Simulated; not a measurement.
## C2H8GaNSi: molecular dynamics (part 1 of 2)

System: C2H8GaNSi.
Method: RKS PBE-d3bj/def2-SVP.

The geometry comes from this level: PBE0-D4/def2-TZVP. Figures and captions count atoms from 1; the log counts them from 0 in places.

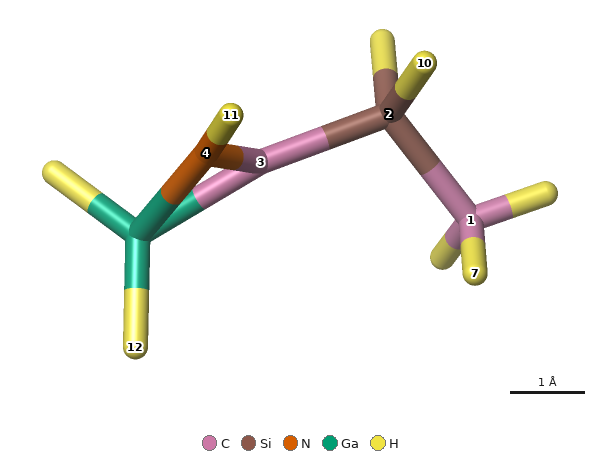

Fig. 1: The structure as given in the input (stick view, seen at a tilt; atoms are numbered from 1 in the order of the input). Sticks mark near contacts.

## Input
```yaml
crystal:
  periodic: [false, false, false]
  atoms:
    - {symbol: C, position_ang: [-1.777474, -0.804193, -0.975349]}
    - {symbol: Si, position_ang: [-0.337699, -1.248945, 0.125170]}
    - {symbol: C, position_ang: [0.707453, 0.281663, 0.419241]}
    - {symbol: N, position_ang: [1.047466, 0.826605, 1.528554]}
    - {symbol: Ga, position_ang: [1.781093, 1.865617, -0.152501]}
    - {symbol: H, position_ang: [-1.420877, -0.389781, -1.920681]}
    - {symbol: H, position_ang: [-2.417516, -0.060392, -0.496138]}
    - {symbol: H, position_ang: [-2.383015, -1.686213, -1.194704]}
    - {symbol: H, position_ang: [0.542142, -2.255665, -0.526871]}
    - {symbol: H, position_ang: [-0.801101, -1.786419, 1.440323]}
    - {symbol: H, position_ang: [0.752809, 0.419537, 2.421078]}
    - {symbol: H, position_ang: [0.988389, 3.195084, -0.360676]}
    - {symbol: H, position_ang: [3.318330, 1.643104, -0.307446]}
basis:
  gaussian: {orbitals: def2-SVP}
hamiltonian: {xc: {name: PBE}, dispersion: d3bj}
md: {timestep: 0.5 fs, n_steps: 30, ensemble: nvt_langevin, temperature: 1000, initial_velocities: maxwell_boltzmann, friction: 0.01, seed: 115}
```

Run on 4 threads of Arm Neoverse V2, 23 GiB of memory available, shared host.

Command:
```bash
dft run in.yaml --threads 4 --pin off --events-out ev --progress --plain --max-ram 10444MiB
```

## Log
```
Functional definition: PBE
  name "PBE"
  cite "Perdew, Burke & Ernzerhof, Phys. Rev. Lett. 77, 3865 (1996) doi:10.1103/PhysRevLett.77.3865"
  parent pbe
  parameter kappa = 0.804
  parameter beta = 0.06672455060314922
  exchange = pbe_x(kappa = kappa, mu = beta*pi^2/3)
  correlation = pbe_c(beta = beta)
1503 factors; their error is unknown
mean field evaluation 1: about -63907.2978 eV, gradient 7.5e1 eV
mean field evaluation 2: about -63873.8336 eV, gradient 1.3e2 eV
mean field evaluation 4: about -63919.5605 eV, gradient 1.5e1 eV
mean field evaluation 8: about -63920.0654 eV, gradient 3.2e-1 eV
mean field evaluation 16: about -63919.9756 eV, gradient 1.3e-3 eV
mean field -63919.97562302 eV, -2349.0157776304 hartree, gradient 3.5e-5 eV, S^2 0.000000; 0 other end points of the search recorded, 0 dependent functions left out
the calculation of the forces begins
reference -63919.97567181 eV, -2349.0157794235 hartree; 36, 36 occupied and 96, 96 virtual orbitals, 1503 factors
md step     0: t =     0.00 fs  T =   923.1 K  F+E_penalty+E_count = -63920.25866227 eV  E_kin = 1.551120 eV  (31 SCF iters)
these checks for a lower state are left out or cut short: starts, cluster_reference, orbital_swaps, neighbouring_geometries, increment
1503 factors; their error is unknown
mean field -63919.98910504 eV, -2349.0162730853 hartree, gradient 2.6e-5 eV, S^2 0.000000; 0 other end points of the search recorded, 0 dependent functions left out
the calculation of the forces begins
reference -63919.98915381 eV, -2349.0162748779 hartree; 36, 36 occupied and 96, 96 virtual orbitals, 1503 factors
md step     1: t =     0.50 fs  T =   959.8 K  F+E_penalty+E_count = -63920.27192390 eV  E_kin = 1.612821 eV  (31 SCF iters)
[... from here on the SCF iterations and repeated set-up lines of each step are left out, up to the last step ...]
md step     2: t =     1.00 fs  T =   855.5 K  F+E_penalty+E_count = -63920.21645057 eV  E_kin = 1.437586 eV  (31 SCF iters)
md step     3: t =     1.50 fs  T =   807.1 K  F+E_penalty+E_count = -63920.11172534 eV  E_kin = 1.356208 eV  (31 SCF iters)
md step     4: t =     2.00 fs  T =   728.8 K  F+E_penalty+E_count = -63919.97585593 eV  E_kin = 1.224600 eV  (32 SCF iters)
md step     5: t =     2.50 fs  T =   631.9 K  F+E_penalty+E_count = -63919.83436102 eV  E_kin = 1.061889 eV  (32 SCF iters)
md step     6: t =     3.00 fs  T =   542.9 K  F+E_penalty+E_count = -63919.71552650 eV  E_kin = 0.912239 eV  (32 SCF iters)
md step     7: t =     3.50 fs  T =   523.8 K  F+E_penalty+E_count = -63919.63653645 eV  E_kin = 0.880181 eV  (32 SCF iters)
md step     8: t =     4.00 fs  T =   519.7 K  F+E_penalty+E_count = -63919.59511166 eV  E_kin = 0.873293 eV  (32 SCF iters)
md step     9: t =     4.50 fs  T =   494.8 K  F+E_penalty+E_count = -63919.58740589 eV  E_kin = 0.831437 eV  (31 SCF iters)
md step    10: t =     5.00 fs  T =   500.0 K  F+E_penalty+E_count = -63919.61531285 eV  E_kin = 0.840267 eV  (32 SCF iters)
md step    11: t =     5.50 fs  T =   542.4 K  F+E_penalty+E_count = -63919.66627146 eV  E_kin = 0.911367 eV  (32 SCF iters)
md step    12: t =     6.00 fs  T =   618.7 K  F+E_penalty+E_count = -63919.71900422 eV  E_kin = 1.039596 eV  (32 SCF iters)
md step    13: t =     6.50 fs  T =   643.3 K  F+E_penalty+E_count = -63919.74049734 eV  E_kin = 1.081042 eV  (32 SCF iters)
md step    14: t =     7.00 fs  T =   602.8 K  F+E_penalty+E_count = -63919.70460162 eV  E_kin = 1.012969 eV  (32 SCF iters)
md step    15: t =     7.50 fs  T =   603.8 K  F+E_penalty+E_count = -63919.60828360 eV  E_kin = 1.014601 eV  (32 SCF iters)
md step    16: t =     8.00 fs  T =   543.8 K  F+E_penalty+E_count = -63919.46495292 eV  E_kin = 0.913809 eV  (32 SCF iters)
md step    17: t =     8.50 fs  T =   486.2 K  F+E_penalty+E_count = -63919.32867774 eV  E_kin = 0.816993 eV  (32 SCF iters)
md step    18: t =     9.00 fs  T =   452.9 K  F+E_penalty+E_count = -63919.26511939 eV  E_kin = 0.761070 eV  (32 SCF iters)
md step    19: t =     9.50 fs  T =   492.0 K  F+E_penalty+E_count = -63919.28497936 eV  E_kin = 0.826804 eV  (32 SCF iters)
md step    20: t =    10.00 fs  T =   603.3 K  F+E_penalty+E_count = -63919.36436765 eV  E_kin = 1.013770 eV  (31 SCF iters)
md step    21: t =    10.50 fs  T =   686.7 K  F+E_penalty+E_count = -63919.44580679 eV  E_kin = 1.153844 eV  (32 SCF iters)
md step    22: t =    11.00 fs  T =   670.1 K  F+E_penalty+E_count = -63919.47797531 eV  E_kin = 1.126089 eV  (32 SCF iters)
md step    23: t =    11.50 fs  T =   667.8 K  F+E_penalty+E_count = -63919.46094386 eV  E_kin = 1.122084 eV  (31 SCF iters)
md step    24: t =    12.00 fs  T =   611.6 K  F+E_penalty+E_count = -63919.41509881 eV  E_kin = 1.027666 eV  (33 SCF iters)
md step    25: t =    12.50 fs  T =   583.2 K  F+E_penalty+E_count = -63919.36100210 eV  E_kin = 0.979925 eV  (32 SCF iters)
md step    26: t =    13.00 fs  T =   565.9 K  F+E_penalty+E_count = -63919.31610232 eV  E_kin = 0.950958 eV  (33 SCF iters)
md step    27: t =    13.50 fs  T =   580.0 K  F+E_penalty+E_count = -63919.29392968 eV  E_kin = 0.974701 eV  (33 SCF iters)
md step    28: t =    14.00 fs  T =   606.9 K  F+E_penalty+E_count = -63919.29632955 eV  E_kin = 1.019799 eV  (33 SCF iters)
md step    29: t =    14.50 fs  T =   646.1 K  F+E_penalty+E_count = -63919.32335996 eV  E_kin = 1.085654 eV  (32 SCF iters)
these checks for a lower state are left out or cut short: starts, cluster_reference, orbital_swaps, neighbouring_geometries, increment
1503 factors; their error is unknown
mean field -63919.09183178 eV, -2348.9832989015 hartree, gradient 1.7e-5 eV, S^2 0.000000; 0 other end points of the search recorded, 0 dependent functions left out
the calculation of the forces begins
reference -63919.09187963 eV, -2348.9833006599 hartree; 36, 36 occupied and 96, 96 virtual orbitals, 1503 factors
1503 factors; their error is unknown
mean field evaluation 256: about -63919.0918 eV, gradient 2.2e-5 eV
mean field -63919.09183178 eV, -2348.9832989015 hartree, gradient 2.2e-5 eV, S^2 0.000000; 1 other end points of the search recorded, 0 dependent functions left out
the calculation of the forces begins
reference -63919.09187963 eV, -2348.9833006599 hartree; 36, 36 occupied and 96, 96 virtual orbitals, 1503 factors
md step    30: t =    15.00 fs  T =   712.5 K  F+E_penalty+E_count = -63919.37624175 eV  E_kin = 1.197315 eV  (31 SCF iters)
```

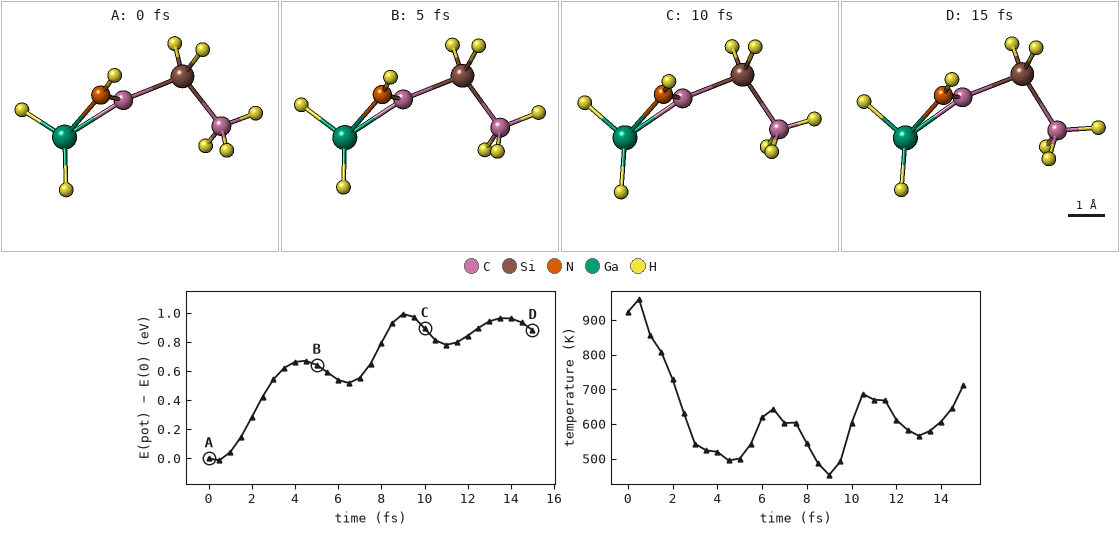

Fig. 2: Frames of the molecular dynamics (ball-and-stick, seen at a tilt) above the curves, on which the letters mark them. The trajectory kept here has 31 frames over 15 fs. The temperature starts at 923 K, ranges from 453 to 960 K and averages 595 K over the second half. The potential energy ends 0.882 eV above its first value. After an unweighted best fit of the last frame on the first, the root-mean-square displacement is 0.25 Å, and H8 has moved furthest (0.48 Å).

```
Total energy: -63919.37628960 eV, -2348.9937525334 hartree
Atom 0 at    -1.680960    -0.714373    -1.007791 Å, force    -0.763442     0.009317    -2.050169 eV/Å
Atom 1 at    -0.251371    -1.341641     0.146853 Å, force    -0.004685     0.865767    -1.623695 eV/Å
Atom 2 at     0.770715     0.208432     0.455574 Å, force    -1.020621    -0.801750    -1.076481 eV/Å
Atom 3 at     0.942196     0.787545     1.557331 Å, force     0.761440     1.869017     2.579071 eV/Å
Atom 4 at     1.719498     1.884678    -0.134576 Å, force     0.329560     0.358325     0.654755 eV/Å
Atom 5 at    -1.306953    -0.525127    -2.210169 Å, force    -0.884928    -0.579938     3.240597 eV/Å
Atom 6 at    -2.052027     0.286009    -0.613697 Å, force     0.441655    -0.583535    -0.330514 eV/Å
Atom 7 at    -2.658413    -1.369052    -1.025207 Å, force     1.654276     0.719848    -0.098797 eV/Å
Atom 8 at     0.712240    -2.232018    -0.557366 Å, force    -0.077342    -0.469192    -0.078982 eV/Å
Atom 9 at    -0.582038    -1.785874     1.494294 Å, force    -0.539307    -0.547837     0.721953 eV/Å
Atom 10 at     0.675878     0.582422     2.574751 Å, force    -0.007589    -0.501446    -1.371036 eV/Å
Atom 11 at     0.975056     3.324566    -0.109738 Å, force     0.179173    -0.610248    -0.258398 eV/Å
Atom 12 at     3.264745     1.578591     0.110031 Å, force    -0.068190     0.271672    -0.308305 eV/Å
Dipole moment:    -0.506569    -0.410246     0.103367 e Å
```

## Trajectory as extended XYZ (Å, eV, eV/Å), 16 of the 31 frames kept, from step=0 to step=30
```
13
Properties=species:S:1:pos:R:3:forces:R:3 step=0 time_fs=0.0 energy=-63920.25866 temperature=923.1
C    -1.7775   -0.8042   -0.9753    0.1321  -0.0611   0.1123
Si   -0.3377   -1.2489    0.1252    0.0216  -0.0139  -0.0365
C     0.7075    0.2817    0.4192   -0.1718  -0.2982  -0.6531
N     1.0475    0.8266    1.5286    0.3526   0.5408   0.3421
Ga    1.7811    1.8656   -0.1525    0.0992   0.1425  -0.2055
H    -1.4209   -0.3898   -1.9207    0.1880   0.2099  -0.4697
H    -2.4175   -0.0604   -0.4961   -0.3202   0.3734   0.2415
H    -2.3830   -1.6862   -1.1947   -0.3071  -0.4425  -0.1102
H     0.5421   -2.2557   -0.5269    0.1863  -0.2273  -0.1363
H    -0.8011   -1.7864    1.4403   -0.0967  -0.1183   0.2864
H     0.7528    0.4195    2.4211   -0.1417  -0.1937   0.6071
H     0.9884    3.1951   -0.3607   -0.0952   0.1269   0.0082
H     3.3183    1.6431   -0.3074    0.1531  -0.0386   0.0138
13
Properties=species:S:1:pos:R:3:forces:R:3 step=2 time_fs=1.0 energy=-63920.21645 temperature=855.5
C    -1.7703   -0.8005   -0.9800   -0.0049   0.2002  -1.0305
Si   -0.3327   -1.2532    0.1282    0.1251  -0.2414   0.1664
C     0.7142    0.2787    0.4133   -0.2929  -0.3809  -0.1536
N     1.0408    0.8195    1.5310    0.2187   0.4216   1.0561
Ga    1.7762    1.8683   -0.1538    0.6615  -0.2951  -0.0342
H    -1.4090   -0.3641   -1.9837   -0.3668  -0.5827   1.0888
H    -2.3766   -0.0216   -0.4793   -0.1552   0.0006  -0.0337
H    -2.4058   -1.7053   -1.1622    0.1489   0.3983  -0.0592
H     0.5631   -2.2436   -0.5527    0.0435  -0.1597   0.0070
H    -0.7704   -1.7926    1.4934    0.0166   0.0706  -0.3054
H     0.7574    0.4510    2.4797    0.0617   0.0166  -0.6099
H     1.0053    3.1780   -0.3301   -0.3301   0.5273  -0.0868
H     3.3348    1.6262   -0.2768   -0.1261   0.0245  -0.0050
13
Properties=species:S:1:pos:R:3:forces:R:3 step=4 time_fs=2.0 energy=-63919.97586 temperature=728.8
C    -1.7633   -0.7970   -0.9857   -0.1653   0.3081  -1.5308
Si   -0.3271   -1.2571    0.1315    0.2176  -0.4454   0.2914
C     0.7203    0.2742    0.4092   -0.3711  -0.3910   0.2912
N     1.0335    0.8130    1.5344    0.1632   0.4380   1.5368
Ga    1.7717    1.8712   -0.1543    1.1067  -0.7083   0.1321
H    -1.4039   -0.3399   -2.0373   -0.6443  -1.0856   2.0086
H    -2.3354    0.0121   -0.4673   -0.0891  -0.2938  -0.2328
H    -2.4222   -1.7223   -1.1284    0.4764   1.0245  -0.0960
H     0.5840   -2.2346   -0.5728   -0.0909  -0.0967   0.1405
H    -0.7449   -1.7980    1.5434    0.0903   0.2194  -0.8031
H     0.7594    0.4820    2.5316    0.1747   0.0677  -1.5401
H     1.0214    3.1670   -0.3021   -0.5421   0.8870  -0.1596
H     3.3471    1.6130   -0.2417   -0.3262   0.0761  -0.0381
13
Properties=species:S:1:pos:R:3:forces:R:3 step=6 time_fs=3.0 energy=-63919.71553 temperature=542.9
C    -1.7570   -0.7928   -0.9936   -0.3793   0.2179  -1.5278
Si   -0.3222   -1.2618    0.1338    0.3287  -0.5806   0.2743
C     0.7250    0.2689    0.4056   -0.4010  -0.3016   0.7274
N     1.0244    0.8076    1.5395    0.2130   0.5290   1.5456
Ga    1.7675    1.8747   -0.1542    1.3880  -0.9909   0.2691
H    -1.4001   -0.3270   -2.0739   -0.7700  -1.3400   2.4285
H    -2.2944    0.0406   -0.4573   -0.0701  -0.4999  -0.3956
H    -2.4427   -1.7338   -1.0923    0.7785   1.5303  -0.1898
H     0.6024   -2.2274   -0.5909   -0.2021  -0.0492   0.2525
H    -0.7187   -1.8018    1.5797    0.0999   0.2934  -1.1078
H     0.7656    0.5091    2.5673    0.1595  -0.0171  -2.0093
H     1.0332    3.1668   -0.2790   -0.6596   1.0890  -0.1968
H     3.3572    1.6041   -0.2107   -0.4855   0.1198  -0.0704
```

The run behind this (13 atoms in its input) took 42 s of wall time on 4 threads of Arm Neoverse V2. The machine was shared, so the time is rough. The program was a development build.
